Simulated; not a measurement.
# C2H6BFS: reading failed and doubtful runs

3 inputs were typed for C2H6BFS. Each is run as it stands; the log then has to tell whether the result can be used.

The runs use an electronic-structure code, Gaussian basis; the settings change from run to run.

### Step 1. The geometry

An earlier PBE0-D4 in a triple-zeta def2 set relaxation fixed the geometry.

11 atoms, charge 0, spin multiplicity 1.

Atoms are counted from 1 here; the program's logs count them from 0.

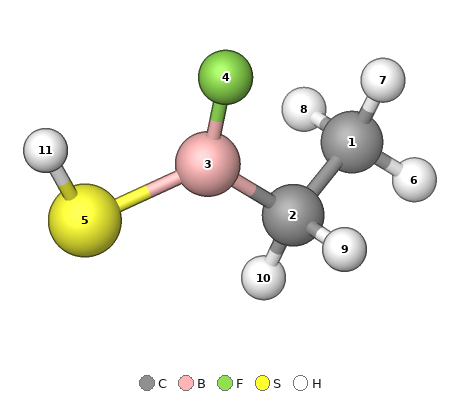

The structure; carbon grey, boron pink, fluorine green, sulfur yellow, hydrogen white; atoms are numbered from 1 in the order of the file.

### Step 2. Attempt 1

Contents of in.yaml:

```yaml
crystal:
  periodic: [false, false, false]
  atoms:
    - {symbol: C, position_ang: [-0.797135, 0.462949, 1.245033]}
    - {symbol: C, position_ang: [0.396768, 0.519865, 0.291507]}
    - {symbol: B, position_ang: [0.394271, -0.612714, -0.785440]}
    - {symbol: F, position_ang: [0.106774, -1.864744, -0.430729]}
    - {symbol: S, position_ang: [0.793364, -0.269074, -2.512022]}
    - {symbol: H, position_ang: [-0.716991, 1.221599, 2.026259]}
    - {symbol: H, position_ang: [-0.868473, -0.511966, 1.731191]}
    - {symbol: H, position_ang: [-1.736720, 0.634716, 0.714209]}
    - {symbol: H, position_ang: [1.325895, 0.393972, 0.866207]}
    - {symbol: H, position_ang: [0.473491, 1.504850, -0.177462]}
    - {symbol: H, position_ang: [0.694158, -1.536550, -2.948154]}
basis:
  gaussian: {orbitals: aug-cc-pVTZ}
magnetization: {spin_polarized: true, initial_magnetization: 4}
hamiltonian: {xc: {name: B3LYP5}}
output: {forces: true}
```

Run with:

```sh
$ dft run in.yaml --threads 4 --pin off --events-out ev --progress --plain --max-ram 10444MiB
```

Log, shortened:

```text
Functional definition: B3LYP5
  name "B3LYP5"
  cite "Stephens, Devlin, Chabalowski & Frisch, J. Phys. Chem. 98, 11623 (1994) doi:10.1021/j100096a001"
  cite "Becke, Phys. Rev. A 38, 3098 (1988) doi:10.1103/PhysRevA.38.3098"
  cite "Lee, Yang & Parr, Phys. Rev. B 37, 785 (1988) doi:10.1103/PhysRevB.37.785"
  cite "Vosko, Wilk & Nusair, Can. J. Phys. 58, 1200 (1980) doi:10.1139/p80-159"
[...]
1565 factors; their error is unknown
[...]
mean field -16389.75077574 eV, -602.3122316365 hartree, gradient 2.5e-5 eV, S^2 6.007213; 3 other end points of the search recorded, 0 dependent functions left out
[...]
reference -16389.75106659 eV, -602.3122423251 hartree; 26, 22 occupied and 346, 350 virtual orbitals, 1565 factors
Total energy: -16389.75106659 eV, -602.3122423251 hartree
Atom 0 at    -0.797135     0.462949     1.245033 Å, force    -0.250238    -1.179906    -0.947377 eV/Å
Atom 1 at     0.396768     0.519865     0.291507 Å, force    -0.190456     3.228443     3.033073 eV/Å
Atom 2 at     0.394271    -0.612714    -0.785440 Å, force    -0.925471    -2.228676     0.443837 eV/Å
Atom 3 at     0.106774    -1.864744    -0.430729 Å, force    -0.007468    -0.764586     0.351194 eV/Å
Atom 4 at     0.793364    -0.269074    -2.512022 Å, force     1.220870     5.889415    -1.411855 eV/Å
Atom 5 at    -0.716991     1.221599     2.026259 Å, force     0.333615     0.400716     0.083857 eV/Å
Atom 6 at    -0.868473    -0.511966     1.731191 Å, force     0.023243     0.136041     0.065618 eV/Å
Atom 7 at    -1.736720     0.634716     0.714209 Å, force    -0.006761     0.134169     0.059589 eV/Å
Atom 8 at     1.325895     0.393972     0.866207 Å, force     0.382068    -0.450766     0.021059 eV/Å
Atom 9 at     0.473491     1.504850    -0.177462 Å, force    -0.090756    -0.369369    -0.527074 eV/Å
Atom 10 at     0.694158    -1.536550    -2.948154 Å, force    -0.488645    -4.795480    -1.171920 eV/Å
Dipole moment:    -0.128457     0.526695     0.713670 e Å
```

Run time: 25 s. Hardware: 4 threads of Arm Neoverse V2, shared host; peak memory 1.7 GiB.

What is wrong: The run converged, but a converged run isn't a right one. The spin is set far too high for this molecule. It asks for 4 unpaired electrons; the ground state has 0. Its energy belongs to an excited spin state, not the ground state. Cure: set initial_magnetization back to that of the ground state.

### Step 3. Attempt 2

Contents of in.yaml:

```yaml
crystal:
  periodic: [false, false, false]
  atoms:
    - {symbol: C, position_ang: [-0.797135, 0.462949, 1.245033]}
    - {symbol: C, position_ang: [0.396768, 0.519865, 0.291507]}
    - {symbol: B, position_ang: [0.394271, -0.612714, -0.785440]}
    - {symbol: F, position_ang: [0.106774, -1.864744, -0.430729]}
    - {symbol: S, position_ang: [0.793364, -0.269074, -2.512022]}
    - {symbol: H, position_ang: [-0.716991, 1.221599, 2.026259]}
    - {symbol: H, position_ang: [-0.868473, -0.511966, 1.731191]}
    - {symbol: H, position_ang: [-1.736720, 0.634716, 0.714209]}
    - {symbol: H, position_ang: [1.325895, 0.393972, 0.866207]}
    - {symbol: H, position_ang: [0.473491, 1.504850, -0.177462]}
    - {symbol: H, position_ang: [0.694158, -1.536550, -2.948154]}
basis:
  gaussian: {orbitals: cc-pVDZ, fitting: {mean_field: cc-pVTZ-jkfit}}
total_charge: 4
hamiltonian: {xc: {name: B2GP-PLYP}}
```

Same command.

Log, shortened:

```text
Functional definition: B2GP-PLYP
  name "B2GP-PLYP"
  cite "Karton, Tarnopolsky, Lamère, Schatz & Martin, J. Phys. Chem. A 112, 12868 (2008) doi:10.1021/jp801805p"
  cite "Becke, Phys. Rev. A 38, 3098 (1988) doi:10.1103/PhysRevA.38.3098"
  cite "Lee, Yang & Parr, Phys. Rev. B 37, 785 (1988) doi:10.1103/PhysRevB.37.785"
[...]
617 factors; integrals over basis functions are off by at most 1.6e-1 eV
[...]
mean field -16303.42328422 eV, -599.1397548379 hartree, gradient 2.9e-6 eV, S^2 0.000000; 2 other end points of the search recorded, 0 dependent functions left out; unrestricted orbitals would lower it
9 core orbitals not correlated: weight in the atoms' cores, before any rotation towards them, 1.000 or more for the frozen orbitals, at most 0.000 for the correlated occupied ones
reference -16303.42338237 eV, -599.1397584449 hartree; 13, 13 occupied and 82, 82 virtual orbitals, 617 factors
second order -22.00379515 eV of doubles, -0.00000000 eV of singles
Total energy: -16311.34474863 eV, -599.4308632855 hartree
```

Run time: 4.5 s. Hardware: 4 threads of Arm Neoverse V2, shared host.

**Diagnosis.** It ended without an error, which proves nothing about the input. The charge is far from anything that the molecule holds. It asks for charge +4; the species has 0. Its energy belongs to another ion. To mend it, type the charge that the molecule really has.

### Step 4. Attempt 3

Contents of in.yaml:

```yaml
crystal:
  periodic: [false, false, false]
  atoms:
    - {symbol: C, position_ang: [-0.797135, 0.462949, 1.245033]}
    - {symbol: C, position_ang: [0.396768, 0.519865, 0.291507]}
    - {symbol: B, position_ang: [0.394271, -0.612714, -0.785440]}
    - {symbol: F, position_ang: [0.106774, -1.864744, -0.430729]}
    - {symbol: S, position_ang: [0.793364, -0.269074, -2.512022]}
    - {symbol: H, position_ang: [-0.716991, 1.221599, 2.026259]}
    - {symbol: H, position_ang: [-0.868473, -0.511966, 1.731191]}
    - {symbol: H, position_ang: [-1.736720, 0.634716, 0.714209]}
    - {symbol: H, position_ang: [1.325895, 0.393972, 0.866207]}
    - {symbol: H, position_ang: [0.473491, 1.504850, -0.177462]}
    - {symbol: H, position_ang: [0.694158, -1.536550, -2.948154]}
basis:
  gaussian: {orbitals: LANL2DZ, nuclear_model: gaussian}
total_charge: 1
magnetization: {spin_polarized: true, initial_magnetization: 1}
hamiltonian: {xc: {name: B3LYP}}
accuracy: high
output: {forces: true}
```

Launched as before.

Log:

```text
Error: <dir> can't be read: No such file or directory (os error 2)
```

Run time: 0.05 s. Hardware: 4 threads of Arm Neoverse V2, shared host.

**Diagnosis.** Nothing was computed: the input was turned down at the start. Its message: «<dir> can't be read: No such file or directory (os error 2)» The program finds no basis under the name given. The cure: name a listed orbital basis. The input also asks for charge 1 and multiplicity 2, not those of the species named; set them back first.

### Step 5. How the tries ended

| attempt | level | ended | cause | time |
| --- | --- | --- | --- | --- |
| 1 | B3LYP5/aug-cc-pVTZ | converged | the spin is set far too high for this molecule | 25 s |
| 2 | B2GP-PLYP/cc-pVDZ | converged | the charge is far from anything that the molecule holds | 4.5 s |
| 3 | B3LYP/LANL2DZ | refused | the program finds no basis under the name given | 0.05 s |

2 converged, 1 refused. A refusal costs next to no computing time. The dangerous case is the input that converges on a wrong geometry, charge, spin, basis or grid: often only a look at the input shows it.
